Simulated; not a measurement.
# Al2Os: a trial structure relaxed

Aim: relax Al2Os from this start, structure listed in a database for this formula (I4/mmm, No. 139), and see where it ends.

Method: DFT PBE, scalar-relativistic, plane waves, PAW.

**1. Starting point**

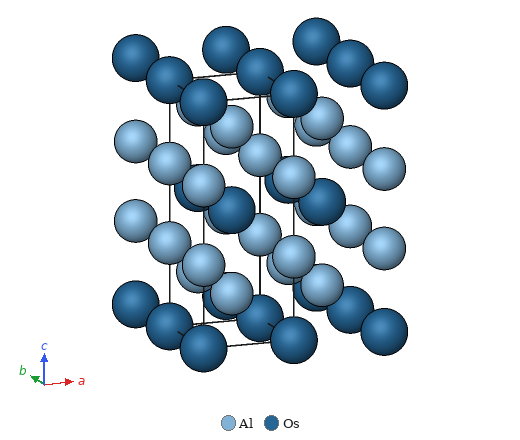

Start, viewed slightly off an axis; aluminium light blue, osmium blue. 2×2×1 cells are drawn. Atoms on the faces are drawn again on the opposite ones. The cell drawn here is the conventional one.

As a file:

```
Al Os
1.0
    -1.57766    1.57766    4.15127
     1.57766   -1.57766    4.15127
     1.57766    1.57766   -4.15127
Al Os
2 1
Direct
  0.33867 0.33867 0.00000
  0.66133 0.66133 0.00000
  0.00000 0.00000 0.00000
```

**2. Probe: one point at the start**

input.yaml

```yaml
crystal:
  lattice:
    - [-1.5776634096, 1.5776634096, 4.1512701384]
    - [1.5776634096, -1.5776634096, 4.1512701384]
    - [1.5776634096, 1.5776634096, -4.1512701384]
  atoms:
    - { symbol: Al, position: [0.33866814, 0.33866814, 0.0] }
    - { symbol: Al, position: [0.66133186, 0.66133186, 0.0] }
    - { symbol: Os, position: [0.0, 0.0, 0.0] }
basis:
  ecutwfc: 420
kpoints:
  mp_grid: { grid: [8, 8, 8] }
hamiltonian:
  xc: pbe
scf:
  occupations: { method: gaussian, width: 0.1 }
  lower_state_search: "off"
output:
  forces: true
  stress: true
  eigenvalues: true
```

Command:

```
$ dft run input.yaml --threads 1 --pin off --max-ram 2560MiB --backend cpu --events-out ev --progress --plain --runs-dir out
```

The log of the run, cut to the lines that bear on the results:

```text
Warning: RAYON_NUM_THREADS=1 ignored (pool sized by the plan → 1); use --threads N
[...]
Pseudopotentials: kind: paw
Pseudopotential: Al, paw, valence charge 3, recommended cutoff 420 eV (normal), Al.paw
Pseudopotential: Os, paw, valence charge 16, recommended cutoff 420 eV (normal), Os.paw
Functional definition: PBE
[...]
Crystal: 3 atoms, lattice volume = 41.330 Å³
Basis set: ecut = 420 eV, 793 PW (Γ), FFT grids on a1+a3, a2+a3, a3, exchange–correlation on 48×48×64 points (8 copies of the dense FFT grid, shifted against one another)
Bands: 15, of which v1, the nominal top of the filled ones, is band 11 counted from 1 (10 counted from 0)
Symmetry: 16 space group operations
Space group: I4/mmm (ITA 139), of the structure as read, at distance tolerance 3.5e-5 Å
k-points: 59 of 512
[...]
SCF iter   1: F=—  HF=-12461.161898 eV  |F-HF|=—  |Δ(HF+E_count)|=         —  Δρ=3.58e-3  dr2=5.60e-3  ethr=1.77e-3  ⟨swp⟩=5.1  Hψ=4661  notcnv=0
[...]
SCF iter   6: F=-12461.161093 eV  HF=-12461.161093 eV  |F-HF|=2.00e-11  |Δ(HF+E_count)|=   4.19e-9  Δρ=1.64e-6  dr2=5.48e-10  ethr=4.79e-11  ⟨swp⟩=2.0  Hψ=2768  notcnv=0
[...]
SCF converged after 6 iterations
Free energy (F): -12461.161093 eV
[...]
E sigma→0 (E₀):  -12461.161091 eV
Entropy (-TS):   -0.000004 eV (-0.001 meV/atom)
Fermi energy:    15.167385 eV
[...]
--- Forces (eV/Å), atoms counted from 1 ---
  atom   1  Al     0.00000000     0.00000000    -0.11075893
  atom   2  Al     0.00000000     0.00000000     0.11075893
  atom   3  Os     0.00000000     0.00000000     0.00000000
[...]
--- Stress (GPa, compression-positive) ---
        4.653883      -0.000000       0.000000
       -0.000000       4.653883       0.000000
       -0.000000       0.000000       4.288242
  P = ⅓ Tr σ = 4.5320 GPa (45.320 kbar)
--- Band table (eV; the first three rows and the last of 59) ---
  k-point 0: bands = ["-70.8456", "-30.3355", "-30.3355", "-30.1971", "3.4223", "9.1720", "10.8792", "12.9154", "12.9154", "13.0602", "14.2301", "18.0732", "19.3632", "20.5906", "20.5906"]
[...]
```

Wall time 2.3 s (1 thread of Arm Neoverse V1, shared host); peak memory 0.31 GiB.

From the probe: pressure 4.5 GPa, largest force 0.11 eV/Å, gap on this mesh 0.47 eV. With stress or forces this large, a rough relaxation on a coarse mesh goes ahead of the careful one.

**3. A loose first relaxation**

Edit input.yaml of step 2 so:

```diff
@@ -22 +22,6 @@
   eigenvalues: true
+relax:
+  adjacent_minimum: "off"
+  f_tol: 0.04
+  max_steps: 70
+  cell: { stress_tol: 0.4 }
```

Command:

```
$ dft run input.yaml --threads 1 --pin off --max-ram 2560MiB --backend cpu --events-out ev --progress --plain --runs-dir out
```

The log of the run:

```text
Warning: RAYON_NUM_THREADS=1 ignored (pool sized by the plan → 1); use --threads N
basis.fft_grid_basis auto: the FFT boxes are laid along the combinations [[1, 0, 1], [0, 1, 1], [0, 0, 1]] of the cell's own vectors, 3.155, 3.155 and 4.713 Å long. The dense box has 24×24×32 points. Along the cell's own vectors, as sized, it would have 32×32×32, 1.78 times as many. Of the 16 symmetry operations that the crystal satisfies within crystal.symmetry.tolerance (time reversal apart; of a slab, those that keep its plane) the dense box along the cell's own vectors carries 16, and the one as laid loses 12 of those. basis.fft_grid_basis: typed keeps the cell's own vectors: state it where this run's energies or levels are differenced outside the engine with another run's, or held beside a run that keeps those vectors.
Engine: dft, aarch64-unknown-linux-gnu
[... 4 set-up lines as earlier in the session ...]
  parameter kappa = 0.804
  parameter beta = 0.06672455060314922
  exchange = pbe_x(kappa = kappa, mu = beta*pi^2/3)
  correlation = pbe_c(beta = beta)
Crystal: 3 atoms, lattice volume = 41.330 Å³
Basis set: ecut = 420 eV, 793 PW (Γ), FFT grids on a1+a3, a2+a3, a3, exchange–correlation on 48×48×64 points (8 copies of the dense FFT grid, shifted against one another)
Bands: 15, of which v1, the nominal top of the filled ones, is band 11 counted from 1 (10 counted from 0)
[... 2 set-up lines as earlier in the session ...]
k-points: 59 of 512
Non-local potential: Al, projectors of the file, l = 0: 2, l = 1: 2, l = 2: 1
Non-local potential: Os, projectors of the file, l = 0: 3, l = 1: 2, l = 2: 2, l = 3: 1
PAW form: soft (Blöchl's): semilocal exchange-correlation on the pseudo side does not see the compensation charge
PAW one-centre angular grid: Al, 110 points (default); XC on 64 Gauss nodes
PAW one-centre angular grid: Os, 590 points (default); XC on 64 Gauss nodes
Initial density: superposition of atomic densities (neutral atoms: chi_scale 0, normalization atom), corrected by the library's trained network
Initial wavefunctions: pseudopotential atomic-orbital guess
Functional: x = pbe(κ = 0.804, μ = 0.2195149727645171), c = pbe(β = 0.06672455060314922)
SCF iter   1: F=—  HF=-12461.161899 eV  |F-HF|=—  |Δ(HF+E_count)|=         —  Δρ=3.58e-3  dr2=5.60e-3  ethr=1.77e-3  ⟨swp⟩=5.1  Hψ=4661  notcnv=0
preconditioner: auto → none  [insulator: Δε(μ)=0.537 eV  Ē_g=7.723 eV  σ=0.100 eV  W_gap=1.00  n_scr=10 (ndim 8)  ℏωp=21.6 eV  f_vac=0.000  D(μ)=0.00/eV (n_scr^D=0)  ε∞_Penn≈8.8]
SCF iter   2: F=—  HF=-12461.161058 eV  |F-HF|=—  |Δ(HF+E_count)|=   8.41e-4  Δρ=1.46e-3  dr2=5.93e-4  ethr=2.55e-5  ⟨swp⟩=1.3  Hψ=1426  notcnv=0
SCF iter   3: F=—  HF=-12461.161094 eV  |F-HF|=—  |Δ(HF+E_count)|=   3.57e-5  Δρ=2.78e-4  dr2=1.60e-5  ethr=2.70e-6  ⟨swp⟩=2.3  Hψ=1296  notcnv=0
SCF iter   4: F=—  HF=-12461.161092 eV  |F-HF|=—  |Δ(HF+E_count)|=   1.43e-6  Δρ=5.26e-5  dr2=4.74e-7  ethr=7.27e-8  ⟨swp⟩=2.6  Hψ=1287  notcnv=0
iter 5 did not close the SCF: its close was put off for the readings that it lacked (scf_convergence_deferred on its scf_iter line)
SCF iter   5: F=-12461.161093 eV  HF=-12461.161093 eV  |F-HF|=8.71e-10  |Δ(HF+E_count)|=   3.74e-7  Δρ=7.66e-6  dr2=1.05e-8  ethr=2.16e-9  ⟨swp⟩=2.8  Hψ=1495  notcnv=0
SCF iter   6: F=-12461.161093 eV  HF=-12461.161093 eV  |F-HF|=2.00e-11  |Δ(HF+E_count)|=   4.18e-9  Δρ=1.64e-6  dr2=5.47e-10  ethr=4.79e-11  ⟨swp⟩=2.0  Hψ=2765  notcnv=0
SCF 1 converged in 6 iterations: F = -12461.161093 eV  dr2 = 5.47e-10
relax step   1: F+E_penalty+E_count = -12461.16109255 eV  Δ(F+E_penalty+E_count) = +0.000e0 eV  max|allowed force component| = 1.108e-1 eV/Å  Δτ_max = 0.0000 Å  P = +4.532 GPa  Ω = 41.330 Å³  (6 SCF iters, dr2 threshold 1.00e-7 eV, accepted)
Crystal: 3 atoms, lattice volume = 42.589 Å³
Basis set: ecut = 420 eV, 809 PW (Γ), FFT grids on a1+a3, a2+a3, a3, exchange–correlation on 48×48×64 points (8 copies of the dense FFT grid, shifted against one another)
Initial density: handed on by an earlier stage of this run
Initial wavefunctions: those handed on with the density
iter 1 solved again at ethr=3.07e-6 eV; its pass at ethr=3.10e-3 eV (dr2=6.74e-4 eV) is discarded
SCF iter   1: F=—  HF=-12461.172722 eV  |F-HF|=—  |Δ(HF+E_count)|=         —  Δρ=1.55e-3  dr2=7.79e-4  ethr=3.07e-6  ⟨swp⟩=1.3  Hψ=5299  notcnv=0
preconditioner: auto → none  [insulator: Δε(μ)=0.436 eV  Ē_g=7.521 eV  σ=0.100 eV  W_gap=1.00  n_scr=10 (ndim 8)  ℏωp=21.3 eV  f_vac=0.000  D(μ)=0.00/eV (n_scr^D=0)  ε∞_Penn≈9.0]
SCF iter   2: F=—  HF=-12461.172334 eV  |F-HF|=—  |Δ(HF+E_count)|=   3.89e-4  Δρ=6.81e-4  dr2=1.08e-4  ethr=3.07e-6  ⟨swp⟩=2.4  Hψ=1237  notcnv=0
SCF iter   3: F=—  HF=-12461.172223 eV  |F-HF|=—  |Δ(HF+E_count)|=   1.11e-4  Δρ=1.06e-4  dr2=4.88e-6  ethr=4.92e-7  ⟨swp⟩=1.9  Hψ=1184  notcnv=0
iter 4 did not close the SCF: its close was put off for the readings that it lacked (scf_convergence_deferred on its scf_iter line)
SCF iter   4: F=-12461.172221 eV  HF=-12461.172221 eV  |F-HF|=9.78e-9  |Δ(HF+E_count)|=   1.70e-6  Δρ=1.09e-5  dr2=3.41e-8  ethr=2.22e-8  ⟨swp⟩=2.0  Hψ=1263  notcnv=0
iter 5 did not close the SCF: its close was put off for the readings that it lacked (scf_convergence_deferred on its scf_iter line)
SCF iter   5: F=-12461.172221 eV  HF=-12461.172221 eV  |F-HF|=3.98e-10  |Δ(HF+E_count)|=   3.06e-9  Δρ=3.94e-6  dr2=2.12e-9  ethr=1.55e-10  ⟨swp⟩=2.2  Hψ=1354  notcnv=0
SCF iter   6: F=-12461.172221 eV  HF=-12461.172221 eV  |F-HF|=1.64e-11  |Δ(HF+E_count)|=  6.13e-10  Δρ=5.44e-7  dr2=7.93e-11  ethr=9.62e-12  ⟨swp⟩=1.0  Hψ=2643  notcnv=0
SCF 2 converged in 6 iterations: F = -12461.172221 eV  dr2 = 7.93e-11
relax step   2: F+E_penalty+E_count = -12461.17222113 eV  Δ(F+E_penalty+E_count) = -1.113e-2 eV  max|allowed force component| = 3.864e-4 eV/Å  Δτ_max = 0.0021 Å  P = -1.474 GPa  Ω = 42.589 Å³  energy of the carried Pulay correction = -5.846e-4 eV  (6 SCF iters, dr2 threshold 3.00e-7 eV, accepted)
Crystal: 3 atoms, lattice volume = 42.270 Å³
iter 1 solved again at ethr=3.34e-7 eV; its pass at ethr=3.10e-3 eV (dr2=7.35e-5 eV) is discarded
SCF iter   1: F=—  HF=-12461.173969 eV  |F-HF|=—  |Δ(HF+E_count)|=         —  Δρ=4.31e-4  dr2=7.91e-5  ethr=3.34e-7  ⟨swp⟩=2.0  Hψ=5130  notcnv=0
preconditioner: auto → none  [insulator: Δε(μ)=0.461 eV  Ē_g=7.571 eV  σ=0.100 eV  W_gap=1.00  n_scr=10 (ndim 8)  ℏωp=21.4 eV  f_vac=0.000  D(μ)=0.00/eV (n_scr^D=0)  ε∞_Penn≈9.0]
SCF iter   2: F=—  HF=-12461.173923 eV  |F-HF|=—  |Δ(HF+E_count)|=   4.60e-5  Δρ=1.75e-4  dr2=7.89e-6  ethr=3.34e-7  ⟨swp⟩=2.4  Hψ=1161  notcnv=0
SCF iter   3: F=—  HF=-12461.173917 eV  |F-HF|=—  |Δ(HF+E_count)|=   5.77e-6  Δρ=3.04e-5  dr2=3.68e-7  ethr=3.59e-8  ⟨swp⟩=1.9  Hψ=1172  notcnv=0
iter 4 did not close the SCF: its close was put off for the readings that it lacked (scf_convergence_deferred on its scf_iter line)
SCF iter   4: F=-12461.173917 eV  HF=-12461.173917 eV  |F-HF|=9.09e-11  |Δ(HF+E_count)|=   1.25e-7  Δρ=2.58e-6  dr2=1.05e-9  ethr=1.67e-9  ⟨swp⟩=2.3  Hψ=1258  notcnv=0
iter 5 did not close the SCF: its close was put off for the readings that it lacked (scf_convergence_deferred on its scf_iter line)
SCF iter   5: F=-12461.173917 eV  HF=-12461.173917 eV  |F-HF|=8.73e-11  |Δ(HF+E_count)|=  7.28e-11  Δρ=6.37e-7  dr2=1.51e-10  ethr=4.79e-12  ⟨swp⟩=2.0  Hψ=1349  notcnv=0
SCF iter   6: F=-12461.173917 eV  HF=-12461.173917 eV  |F-HF|=3.64e-12  |Δ(HF+E_count)|=  2.91e-11  Δρ=1.21e-7  dr2=5.11e-12  ethr=1.00e-12  ⟨swp⟩=1.0  Hψ=2356  notcnv=0
SCF 3 converged in 6 iterations: F = -12461.173917 eV  dr2 = 5.11e-12
relax step   3: F+E_penalty+E_count = -12461.17391729 eV  Δ(F+E_penalty+E_count) = -1.696e-3 eV  max|allowed force component| = 5.081e-3 eV/Å  Δτ_max = 0.0006 Å  P = -0.065 GPa  Ω = 42.270 Å³  energy of the carried Pulay correction = -4.378e-4 eV  (6 SCF iters, dr2 threshold 3.00e-7 eV, accepted)
Initial wavefunctions: pseudopotential atomic-orbital guess (no wavefunctions were taken with the density)
iter 1 solved again at ethr=1.53e-8 eV; its pass at ethr=3.10e-3 eV (dr2=3.36e-6 eV) is discarded
SCF iter   1: F=—  HF=-12461.174402 eV  |F-HF|=—  |Δ(HF+E_count)|=         —  Δρ=9.43e-5  dr2=1.84e-7  ethr=1.53e-8  ⟨swp⟩=3.0  Hψ=7070  notcnv=0
preconditioner: auto → none  [insulator: Δε(μ)=0.456 eV  Ē_g=7.572 eV  σ=0.100 eV  W_gap=1.00  n_scr=10 (ndim 8)  ℏωp=21.4 eV  f_vac=0.000  D(μ)=0.00/eV (n_scr^D=0)  ε∞_Penn≈9.0]
SCF iter   2: F=—  HF=-12461.174390 eV  |F-HF|=—  |Δ(HF+E_count)|=   1.23e-5  Δρ=4.69e-5  dr2=3.90e-8  ethr=8.36e-10  ⟨swp⟩=2.1  Hψ=1339  notcnv=0
SCF iter   3: F=—  HF=-12461.174392 eV  |F-HF|=—  |Δ(HF+E_count)|=   1.45e-6  Δρ=5.94e-6  dr2=2.51e-9  ethr=1.77e-10  ⟨swp⟩=2.1  Hψ=1537  notcnv=0
iter 4 did not close the SCF: its close was put off for the readings that it lacked (scf_convergence_deferred on its scf_iter line)
SCF iter   4: F=-12461.174392 eV  HF=-12461.174392 eV  |F-HF|=1.40e-10  |Δ(HF+E_count)|=   2.30e-8  Δρ=6.93e-7  dr2=9.26e-11  ethr=1.14e-11  ⟨swp⟩=2.4  Hψ=1525  notcnv=0
iter 5 did not close the SCF: its close was put off for the readings that it lacked (scf_convergence_deferred on its scf_iter line)
SCF iter   5: F=-12461.174392 eV  HF=-12461.174392 eV  |F-HF|=7.28e-12  |Δ(HF+E_count)|=  1.86e-10  Δρ=6.30e-8  dr2=1.21e-12  ethr=1.00e-12  ⟨swp⟩=1.0  Hψ=886  notcnv=0
SCF iter   6: F=-12461.174392 eV  HF=-12461.174392 eV  |F-HF|=5.46e-12  |Δ(HF+E_count)|=    0.00e0  Δρ=1.52e-8  dr2=2.41e-13  ethr=1.00e-12  ⟨swp⟩=1.4  Hψ=2031  notcnv=0
SCF 4 converged in 6 iterations: F = -12461.174392 eV  dr2 = 2.41e-13
relax step   4: F+E_penalty+E_count = -12461.17439165 eV  Δ(F+E_penalty+E_count) = -4.744e-4 eV  max|allowed force component| = 4.972e-3 eV/Å  Δτ_max = 0.0000 Å  P = -0.056 GPa  Ω = 42.270 Å³  stress off target by 9.63e-2 GPa  SCF on the basis re-selected at this cell (its energy is not comparable with the rows above)  (6 SCF iters)
basis re-selected at this cell: Δ(F+E_penalty+E_count) = -4.744e-4 eV, ΔP = +0.009 GPa vs the last step (what re-selecting the basis moved, of the pressure what is left beyond the Pulay correction that the steps carried, after the strain that the cell walked since its last selection, with what the two solves' SCF thresholds leave and, on support functions, any second-order correction that the steps lacked; it is no measure of the basis error at this ecutwfc). This SCF's stress stands 9.63e-2 GPa from its target on what of the cell is left free (relax.cell.stress_tol is 4.00e-1 GPa) and its largest allowed force component is 4.97e-3 eV/Å (relax.f_tol is 4.00e-2 eV/Å): within both
SCF converged after 6 iterations
Free energy (F): -12461.174392 eV
Harris-Foulkes:  -12461.174392 eV  (|F-HF|=5.46e-12)
Internal energy: -12461.174386 eV  (E = F + TS)
E sigma→0 (E₀):  -12461.174389 eV
Entropy (-TS):   -0.000005 eV (-0.002 meV/atom)
Fermi energy:    14.751544 eV
--- Per-component energies (eV) ---
  E_band       = -178.595594
  E_kinetic    = 613.753012
  E_local      = -1614.474799  (includes V_loc(G=0)·N_el)
  E_nonlocal   = 18.058587
  E_hartree    = 683.437950
  E_xc         = -348.685596
  E_vxc        = -345.223963  (∫ρ·V_xc dr)
  E_paw        = -9947.103625  (= ΣΔE_a)
  E_vpaw       = -217.584234  (= ΣTr[D̂ρ^β])
  E_aug_tail   = -0.000076  (compensation charges beyond the density's cutoff)
  E_ewald      = -1866.159839
  E_smearing   = -0.000005  (= −TS)
  E_closure    = 0.000000  (closes the sum)
  Σ components = -12461.174392   (vs F -12461.174392, Δ=0.00e0)
--- Forces (eV/Å), atoms counted from 1 ---
  atom   1  Al     0.00000000    -0.00000000    -0.00497163
  atom   2  Al    -0.00000000    -0.00000000     0.00497163
  atom   3  Os     0.00000000     0.00000000     0.00000000
  max |Σ_I F_I| component: 1.73e-17 eV/Å
--- Stress (GPa, compression-positive) ---
       -0.035412       0.000000       0.000000
        0.000000      -0.035412      -0.000000
        0.000000       0.000000      -0.096348
  P = ⅓ Tr σ = -0.0557 GPa (-0.557 kbar)
--- Band table (eV; the first three rows and the last of 59) ---
  k-point 0: bands = ["-71.2431", "-30.7270", "-30.7270", "-30.5827", "3.1911", "8.9237", "10.6154", "12.5516", "12.5516", "12.7034", "13.8293", "17.6036", "18.9882", "20.0939", "20.0939"]
  k-point 1: bands = ["-71.2421", "-30.7424", "-30.7415", "-30.5797", "3.7122", "9.3667", "10.8529", "11.4689", "11.8499", "13.0246", "14.0492", "17.4972", "18.4628", "19.1025", "19.2852"]
  k-point 2: bands = ["-71.2397", "-30.7780", "-30.7763", "-30.5726", "5.1745", "10.1398", "10.5899", "10.9053", "11.5810", "11.7678", "14.5245", "17.2335", "17.8664", "18.5638", "18.6332"]
  k-point 58: bands = ["-71.2431", "-30.7272", "-30.7272", "-30.5849", "5.3430", "5.6006", "10.4168", "11.9021", "13.1725", "13.1725", "13.8711", "17.1854", "17.1854", "21.0198", "21.2717"]
--- Relaxed structure (3 steps of the walk, 3 accepted, 1 SCFs on fresh bases) ---
  F+E_penalty+E_count = -12461.17439165 eV   max|allowed force component| = 4.972e-3 eV/Å   (the final SCF, on the basis selected at the relaxed cell)
  cell:  # Å, volume = 42.2696 Å³
    - [-1.5913371634053781, 1.5913371634053781, 4.172957218153192]
    - [1.5913371634053781, -1.5913371634053781, 4.172957218153192]
    - [1.5913371634053781, 1.5913371634053781, -4.172957218153192]
  atoms:
    - { symbol: Al, position: [0.33833281026888096, 0.33833281026888096, -1.5988263478460856e-36] }
    - { symbol: Al, position: [0.6616671897311192, 0.6616671897311192, -4.5189932117868465e-36] }
    - { symbol: Os, position: [-2.176446678444343e-20, -2.176446678444345e-20, -1.1762418632556196e-35] }
```

Run time: 8.9 s. Hardware: 1 thread of Arm Neoverse V1, shared host; peak memory 0.33 GiB.

Relaxation path:

| step | energy from step 1 (eV/cell) | largest force component (eV/Å) | pressure (GPa) | volume (Å³) |
| --- | --- | --- | --- | --- |
| 1 | 0.0000 | 0.1108 | 4.53 | 41.33 |
| 2 | -0.0111 | 0.0004 | -1.47 | 42.59 |
| 3 | -0.0128 | 0.0051 | -0.06 | 42.27 |
| 4 | -0.0133 | 0.0050 | -0.06 | 42.27 |

Step 1 is the start. Step 4 repeats the geometry before it on a plane-wave basis chosen anew for that cell, so its energy need not be comparable with the rows above.

Lengths and angles in the start's conventional setting:

|  | before | after | change |
| --- | --- | --- | --- |
| a (Å) | 3.155 | 3.183 | +0.9 % |
| b (Å) | 3.155 | 3.183 | +0.9 % |
| c (Å) | 8.303 | 8.346 | +0.5 % |
| volume (Å³/atom) | 13.78 | 14.09 | +2.3 % |
| shortest distance (Å) | 2.602 | 2.624 | +0.8 % |
| space group (0.01 Å) | I4/mmm | I4/mmm | same |

The run keeps the 16 symmetry operations of the start, so it could not have lowered the symmetry.

(Continued in part 2 of 2.)
